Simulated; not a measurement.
## Single-point calculation, with input and output: CH2NSi

- system: CH2NSi, multiplicity 2
- method: UKS PBE0-D4/def2-TZVPP

The geometry: a frame of the PBE0-D4/def2-SVP trajectory. Figures and captions count atoms from 1; the log counts them from 0 in places.

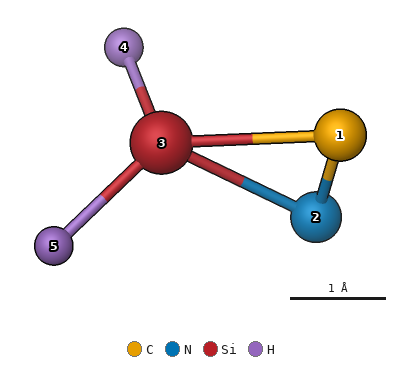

*The structure as given in the input (ball-and-stick view, seen at a tilt; atoms are numbered from 1 in the order of the input).*

Bond lengths as drawn: C–N 1.23 Å, C–Si 1.91 Å, H–Si 1.39 to 1.59 Å and N–Si 1.88 Å.

## Input file
```yaml
crystal:
  periodic: [false, false, false]
  atoms:
    - {symbol: C, position_ang: [0.860779, -0.826854, 0.952750]}
    - {symbol: N, position_ang: [-0.054528, -0.172516, 1.443272]}
    - {symbol: Si, position_ang: [-0.071935, 0.139722, -0.407321]}
    - {symbol: H, position_ang: [-0.983942, -0.684361, -1.066786]}
    - {symbol: H, position_ang: [-0.288942, 1.674555, -0.746361]}
basis:
  gaussian: {orbitals: def2-TZVPP}
magnetization: {spin_polarized: true, initial_magnetization: 1}
hamiltonian: {xc: pbe0, dispersion: d4}
output: {forces: true, orbitals: {seedname: orbitals}}
```

Run on 1 CPU thread, shared host.

Command:
```bash
dft run in.yaml --threads 1 --pin off --events-out ev --progress --plain --max-ram 4352MiB
```

## Output
```
Functional definition: PBE0
  name "PBE0"
  cite "Adamo & Barone, J. Chem. Phys. 110, 6158 (1999) doi:10.1063/1.478522"
  cite "Perdew, Burke & Ernzerhof, Phys. Rev. Lett. 77, 3865 (1996) doi:10.1103/PhysRevLett.77.3865"
  parent pbe
  parameter a = 0.25
  parameter kappa = 0.804
  parameter beta = 0.06672455060314922
  exchange = (1 - a)*pbe_x(kappa = kappa, mu = beta*pi^2/3) + a*exact_x
  correlation = pbe_c(beta = beta)
744 factors; their error is unknown
mean field evaluation 1: about -10423.6128 eV, gradient 3.3e1 eV
mean field evaluation 2: about -10412.4577 eV, gradient 5.6e1 eV
mean field evaluation 4: about -10428.5004 eV, gradient 6.8e0 eV
mean field evaluation 8: about -10428.7179 eV, gradient 1.3e-1 eV
mean field evaluation 16: about -10428.7416 eV, gradient 3.6e-4 eV
mean field -10428.74162391 eV, -383.2491858237 hartree, gradient 3.9e-5 eV, S^2 0.760295; 0 other end points of the search recorded, 0 dependent functions left out
the calculation of the forces begins
reference -10428.74165054 eV, -383.2491868025 hartree; 15, 14 occupied and 117, 118 virtual orbitals, 744 factors
Total energy: -10428.80928257 eV, -383.2516722335 hartree
Atom 0 at     0.860779    -0.826854     0.952750 Å, force    -0.926054     1.103376     1.268966 eV/Å
Atom 1 at    -0.054528    -0.172516     1.443272 Å, force     1.294743    -1.053841    -1.159626 eV/Å
Atom 2 at    -0.071935     0.139722    -0.407321 Å, force     0.453999     2.422964     0.186351 eV/Å
Atom 3 at    -0.983942    -0.684361    -1.066786 Å, force    -1.266118    -0.960386    -0.854102 eV/Å
Atom 4 at    -0.288942     1.674555    -0.746361 Å, force     0.443429    -1.512113     0.558411 eV/Å
Dipole moment:    -0.113270     0.160358    -0.359365 e Å
```

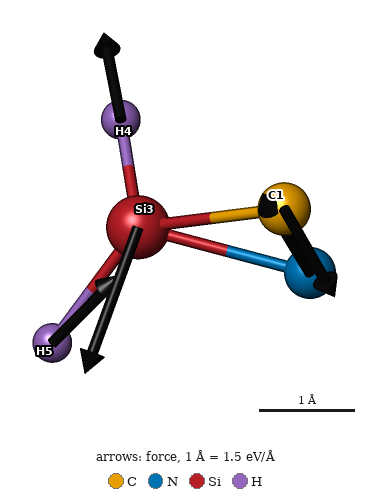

*Forces on the atoms as black arrows (ball-and-stick view, seen at a tilt; atoms are numbered from 1 in the order of the input).*

The largest act on Si3 (2.47 eV/Å); N2 (2.03 eV/Å); C1 (1.92 eV/Å); H4 (1.80 eV/Å), among others. The geometry is not a stationary point of this energy.

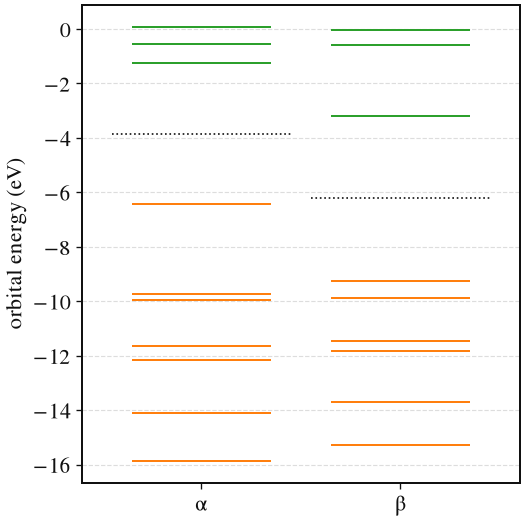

*Orbital energies near the frontier for α and β spins; the dotted line parts filled from empty levels, and levels within 0.02 eV of each other stand side by side.*

α: highest filled −6.43 eV, lowest empty −1.25 eV, 5.18 eV apart; β: highest filled −9.24 eV, lowest empty −3.18 eV, 6.06 eV apart.

## Key numbers

| quantity | value |
| --- | --- |
| outcome | converged |
| total energy | −10428.8093 eV |
| mean-field energy | −10428.7417 eV |
| dispersion energy | −0.0676 eV |
| ⟨S²⟩ | 0.760 |
| SCF solution under orbital rotations | stable |
| HOMO (either spin) | −6.43 eV |
| LUMO (either spin) | −3.18 eV |
| largest force (length of the vector) | 2.472 eV/Å |
| dipole moment | 1.97 D |
| wall time | 4.2 s |
| peak memory | 0.26 GiB |
